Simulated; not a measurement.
# Run report: AlCu, geometry relaxation (part 1 of 2)

AlCu (P1, 2 atoms in the cell), computed with DFT PBEsol, scalar-relativistic, plane waves, PAW, no spin polarisation.

The structure derives from a Materials Project entry. It belongs to a series of runs on one base structure; here: all atoms moved at random, sigma 0.15 A a component, cell strained at random, sigma 0.03; relaxed back. Figures and captions count atoms from 1; the log counts them from 0 in places.

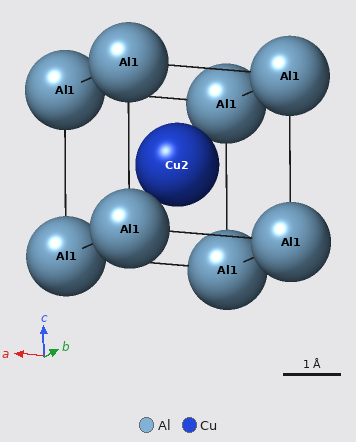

**Figure 1.** The input geometry (spheres-only view of the cell of the calculation, seen at an oblique angle; atoms are numbered from 1 in the order of the input). An atom can appear more than once, as a periodic image.

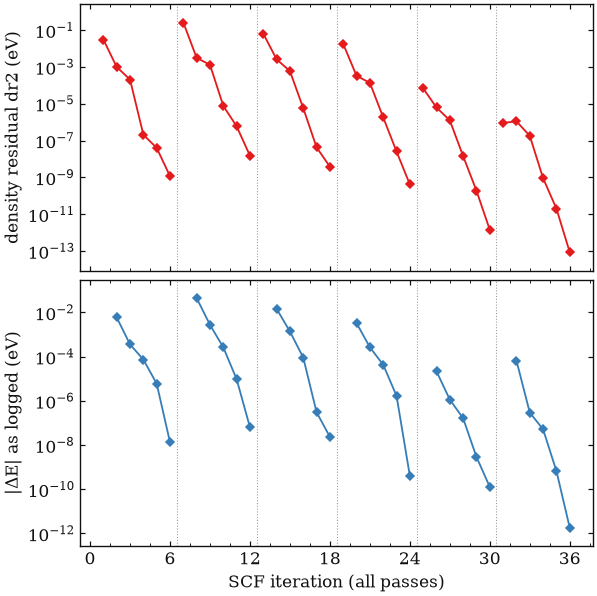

**Figure 2.** Convergence of the self-consistent field: density residual dr2 and size of the energy change against the SCF iteration. The dotted lines part the SCF passes of the relaxation: geometry steps, rejected trials and re-solves on a re-selected basis. The 6 passes take 6 iterations each, 36 in all.

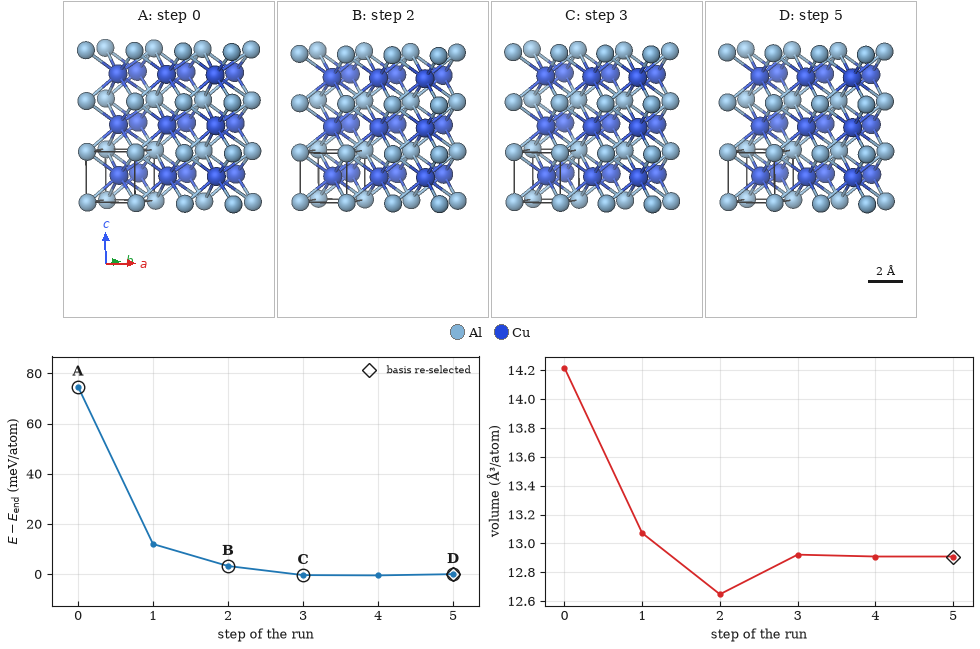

**Figure 3.** Frames of the relaxation (ball-and-stick view of the cell of the calculation, repeated 3 × 2 × 3, seen at an oblique angle) above the curves, on which the letters mark them (the first geometry is step 0 here and step 1 in the log).

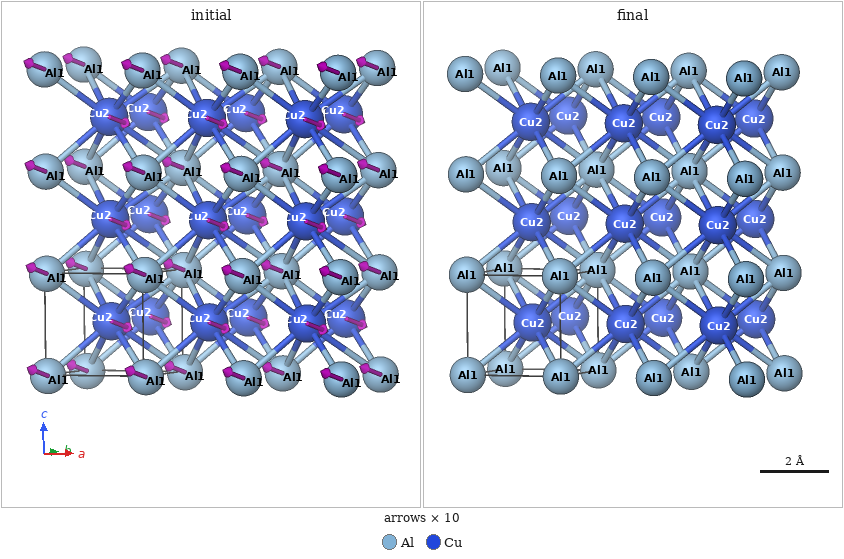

**Figure 4.** Before (left) and after (right) the relaxation, at one scale (ball-and-stick view of the cell of the calculation, repeated 3 × 2 × 3, seen at an oblique angle). The pink arrows give the displacements (without the part carried along by the change of the cell), magnified 10 times. After 4 geometry steps the energy has fallen by 75.2 meV per atom. The largest force component goes from 0.52 to under 0.0001 eV/Å. The pressure goes from −8.13 to −0.01 GPa. The largest moves relative to the cell, 0.10 Å, are those of Al1 and Cu2. By element the largest moves are Al 0.10 Å, Cu 0.10 Å. The drawn cell changes as follows: a 3.095 → 2.950 Å (−4.7 %), b 3.048 → 2.959 Å (−2.9 %), c 3.015 → 2.958 Å (−1.9 %), α 91.7° → 90.0°, β 89.6° → 90.0°, γ 89.4° → 90.0°; the volume changes by −9.2 %. Among the contacts that change: Al1–Cu2 2.860 → 2.559 Å. The space group (tolerance 0.01 Å) goes from P1 (No. 1) to Pm-3m (No. 221). A last SCF at the same geometry on a re-selected plane-wave basis shifts the energy by +0.5 meV per atom. (Atoms are counted from 1 in the order of the input.)

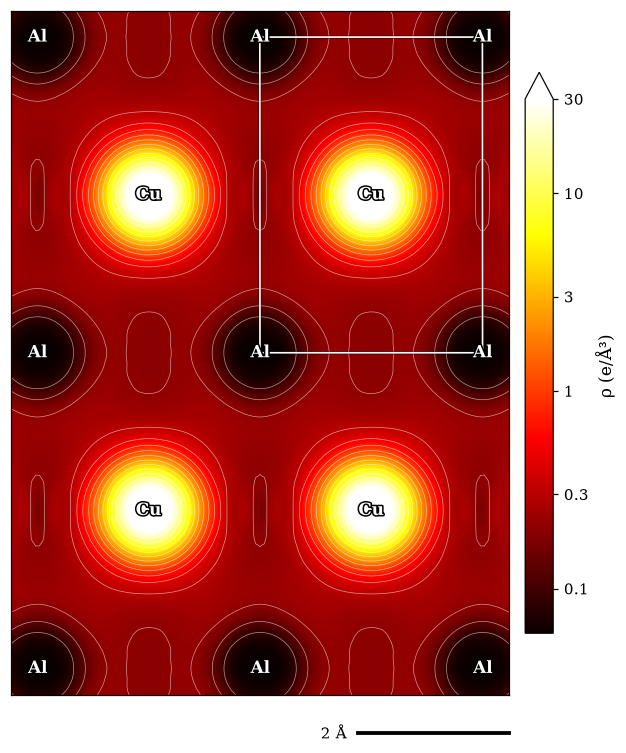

**Figure 5.** Valence charge density (pseudo) on the (011) plane of the conventional cell. The section cuts through Al and Cu sites. Al–Cu (2.56 Å): ρ is about 0.27 e/Å³ halfway. Away from the nuclei the density in this plane falls to 0.17 e/Å³ at its lowest. In a PAW calculation such maps are meaningful between the atoms, not at the nuclei.

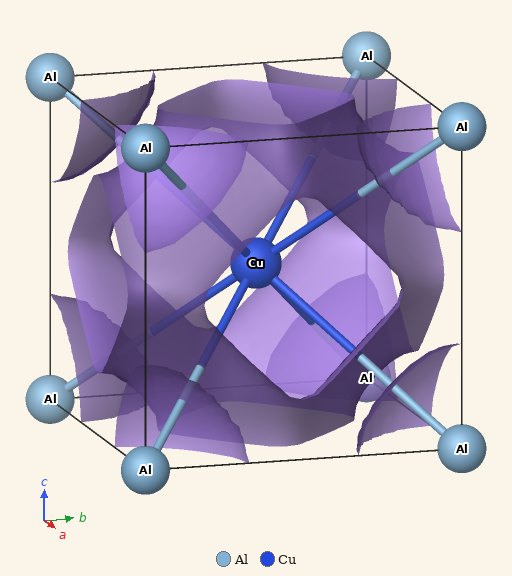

**Figure 6.** Isosurface of the electron localisation function at 0.45 (purple), seen slightly off an axis. Only the valence region is drawn (cores and ρ < 0.01 e/Å³ removed). Sticks mark near contacts. The outline is the cell set on symmetry axes. The ELF exceeds this value in one network that runs through the whole crystal, counted in one cell of 2 atoms.  Values along the shortest contacts: Al–Cu (2.56 Å): the ELF is about 0.45 at the midpoint (metallic bonding.

These pictures come from the run below.

**The input**
```yaml
crystal:
  lattice:
    - [3.0951819428, 0.0150895086, 0.0115506486]
    - [0.0150895086, 3.0475299643, -0.044988821]
    - [0.0115506486, -0.044988821, 3.0150772843]
  atoms:
    - { symbol: Al, position: [0.0102968232, 0.0314616068, -0.0102147701] }
    - { symbol: Cu, position: [0.4897031768, 0.4685383932, 0.5102147701] }
basis:
  ecutwfc: 420
kpoints:
  mp_grid: { grid: [12, 12, 12] }
hamiltonian:
  xc: pbesol
scf:
  occupations: { method: gaussian, width: 0.15 }
output:
  forces: true
  stress: true
  eigenvalues: true
  write_density: true
  write_potential: true
  elf: true
  volumetric_format: npy
relax:
  adjacent_minimum: "off"
  f_tol: 0.01
  max_steps: 80
  cell: { stress_tol: 0.1 }
```

Launch command:
```bash
dft run input.yaml --threads 2 --pin off --max-ram 5120MiB --backend cpu --events-out ev --progress --plain --runs-dir out
```

**Output**
```
Engine: dft, x86_64-unknown-linux-gnu
Pseudopotentials: kind: paw
Pseudopotential: Al, paw, valence charge 3, recommended cutoff 420 eV (normal), Al.paw
Pseudopotential: Cu, paw, valence charge 19, recommended cutoff 420 eV (normal), Cu.paw
Functional definition: PBEsol
  exchange = pbesol_x
  correlation = pbesol_c
Crystal: 2 atoms, lattice volume = 28.433 Å³
Basis set: ecut = 420 eV, 551 PW (Γ), exchange–correlation on 48×48×48 points (8 copies of the dense FFT grid, shifted against one another)
Bands: 15, of which v1, the nominal top of the filled ones, is band 11 counted from 1 (10 counted from 0)
Symmetry: 1 space group operations
Space group: P1 (ITA 1), of the structure as read, at distance tolerance 3.1e-5 Å
k-points: 868 of 1728 (time reversal used)
Non-local potential: Al, projectors of the file, l = 0: 2, l = 1: 2, l = 2: 1
Non-local potential: Cu, projectors of the file, l = 0: 3, l = 1: 2, l = 2: 3, l = 3: 1
PAW form: soft (Blöchl's): semilocal exchange-correlation on the pseudo side does not see the compensation charge
PAW frozen core: Al, regenerated for the run's functional, and the local potential with it (the file was generated under x = pbe(κ = 0.804, μ = 0.2195149727645171), c = pbe(β = 0.06672455060314922))
PAW frozen core: Cu, regenerated for the run's functional, and the local potential with it (the file was generated under x = pbe(κ = 0.804, μ = 0.2195149727645171), c = pbe(β = 0.06672455060314922))
PAW one-centre angular grid: Al, 110 points (default); XC on 64 Gauss nodes
PAW one-centre angular grid: Cu, 590 points (default); XC on 64 Gauss nodes
Initial density: superposition of atomic densities (neutral atoms: chi_scale 0, normalization atom), corrected by the library's trained network
Initial wavefunctions: pseudopotential atomic-orbital guess
Functional: x = pbesol(κ = 0.804, μ = 0.12345679012345678), c = pbesol(β = 0.046)
SCF iter   1: F=—  HF=-7113.502947 eV  |F-HF|=—  |Δ(HF+E_count)|=         —  Δρ=1.46e-2  dr2=3.06e-2  ethr=1.77e-3  ⟨swp⟩=4.1  Hψ=57892  notcnv=0
preconditioner: auto → none  [metal: Δε(μ)=0.022 eV  Ē_g=9.266 eV  σ=0.150 eV  W_gap=0.08  n_scr=6 (ndim 8)  ℏωp=26.1 eV  f_vac=0.000  D(μ)=0.61/eV (n_scr^D=0)  sad-step TF]
SCF iter   2: F=—  HF=-7113.496985 eV  |F-HF|=—  |Δ(HF+E_count)|=   5.96e-3  Δρ=2.44e-3  dr2=9.97e-4  ethr=1.39e-4  ⟨swp⟩=2.6  Hψ=25952  notcnv=0
SCF iter   3: F=—  HF=-7113.496626 eV  |F-HF|=—  |Δ(HF+E_count)|=   3.59e-4  Δρ=1.16e-3  dr2=2.06e-4  ethr=4.53e-6  ⟨swp⟩=1.0  Hψ=12991  notcnv=0
SCF iter   4: F=—  HF=-7113.496552 eV  |F-HF|=—  |Δ(HF+E_count)|=   7.42e-5  Δρ=3.83e-5  dr2=2.08e-7  ethr=9.35e-7  ⟨swp⟩=2.0  Hψ=18142  notcnv=0
SCF iter   5: F=—  HF=-7113.496546 eV  |F-HF|=—  |Δ(HF+E_count)|=   6.00e-6  Δρ=1.34e-5  dr2=4.01e-8  ethr=9.48e-10  ⟨swp⟩=2.0  Hψ=19140  notcnv=0
SCF iter   6: F=-7113.496546 eV  HF=-7113.496546 eV  |F-HF|=1.03e-9  |Δ(HF+E_count)|=   1.34e-8  Δρ=1.97e-6  dr2=1.16e-9  ethr=1.82e-10  ⟨swp⟩=5.2  Hψ=72790  notcnv=0
SCF 1 converged in 6 iterations: F = -7113.496546 eV  dr2 = 1.16e-9
  greatest PAW one-centre occupation: 1.000 electrons in one spin orbital (limit 2), on the Cu atom at site 1 (counted from 0), in its partial waves of l = 0
relax step   1: F+E_penalty+E_count = -7113.49654571 eV  Δ(F+E_penalty+E_count) = +0.000e0 eV  max|allowed force component| = 5.205e-1 eV/Å  Δτ_max = 0.0000 Å  P = -8.125 GPa  Ω = 28.433 Å³  (6 SCF iters, dr2 threshold 1.00e-7 eV, accepted)
Crystal: 2 atoms, lattice volume = 26.143 Å³
Basis set: ecut = 420 eV, 489 PW (Γ), exchange–correlation on 48×48×48 points (8 copies of the dense FFT grid, shifted against one another)
Initial density: handed on by an earlier stage of this run
Initial wavefunctions: those handed on with the density
iter 1 solved again at ethr=1.17e-3 eV; its pass at ethr=3.10e-3 eV (dr2=2.57e-1 eV) is discarded
SCF iter   1: F=—  HF=-7113.669644 eV  |F-HF|=—  |Δ(HF+E_count)|=         —  Δρ=3.73e-2  dr2=2.57e-1  ethr=1.17e-3  ⟨swp⟩=1.0  Hψ=78988  notcnv=0
preconditioner: auto → none  [metal: Δε(μ)=0.006 eV  Ē_g=9.679 eV  σ=0.150 eV  W_gap=0.02  n_scr=6 (ndim 8)  ℏωp=27.2 eV  f_vac=0.000  D(μ)=0.54/eV (n_scr^D=0)]
SCF iter   2: F=—  HF=-7113.624972 eV  |F-HF|=—  |Δ(HF+E_count)|=   4.47e-2  Δρ=4.41e-3  dr2=3.12e-3  ethr=1.17e-3  ⟨swp⟩=2.3  Hψ=20805  notcnv=0
SCF iter   3: F=—  HF=-7113.622208 eV  |F-HF|=—  |Δ(HF+E_count)|=   2.76e-3  Δρ=2.58e-3  dr2=1.31e-3  ethr=1.42e-5  ⟨swp⟩=2.0  Hψ=28508  notcnv=0
SCF iter   4: F=—  HF=-7113.621943 eV  |F-HF|=—  |Δ(HF+E_count)|=   2.64e-4  Δρ=3.09e-4  dr2=7.65e-6  ethr=5.95e-6  ⟨swp⟩=2.2  Hψ=19025  notcnv=0
SCF iter   5: F=—  HF=-7113.621953 eV  |F-HF|=—  |Δ(HF+E_count)|=   9.59e-6  Δρ=5.45e-5  dr2=5.99e-7  ethr=3.48e-8  ⟨swp⟩=2.0  Hψ=22539  notcnv=0
SCF iter   6: F=-7113.621953 eV  HF=-7113.621953 eV  |F-HF|=1.04e-8  |Δ(HF+E_count)|=   6.40e-8  Δρ=6.92e-6  dr2=1.50e-8  ethr=9.09e-10  ⟨swp⟩=8.5  Hψ=86797  notcnv=0
SCF 2 converged in 6 iterations: F = -7113.621953 eV  dr2 = 1.50e-8
relax step   2: F+E_penalty+E_count = -7113.62195276 eV  Δ(F+E_penalty+E_count) = -1.254e-1 eV  max|allowed force component| = 3.833e-1 eV/Å  Δτ_max = 0.0533 Å  P = -0.988 GPa  Ω = 26.143 Å³  energy of the carried Pulay correction = +9.734e-4 eV  (6 SCF iters, dr2 threshold 2.00e-7 eV, accepted)
Crystal: 2 atoms, lattice volume = 25.295 Å³
Basis set: ecut = 420 eV, 475 PW (Γ), exchange–correlation on 48×48×48 points (8 copies of the dense FFT grid, shifted against one another)
iter 1 solved again at ethr=2.91e-4 eV; its pass at ethr=3.10e-3 eV (dr2=6.41e-2 eV) is discarded
```

The PBEsol cell relaxation behind this (2 atoms in its input) took 1.9 min on 2 threads of Intel Xeon Platinum 8375C (Ice Lake), with a peak memory of 0.8 GiB. The host was shared with other jobs. The program was a development build.
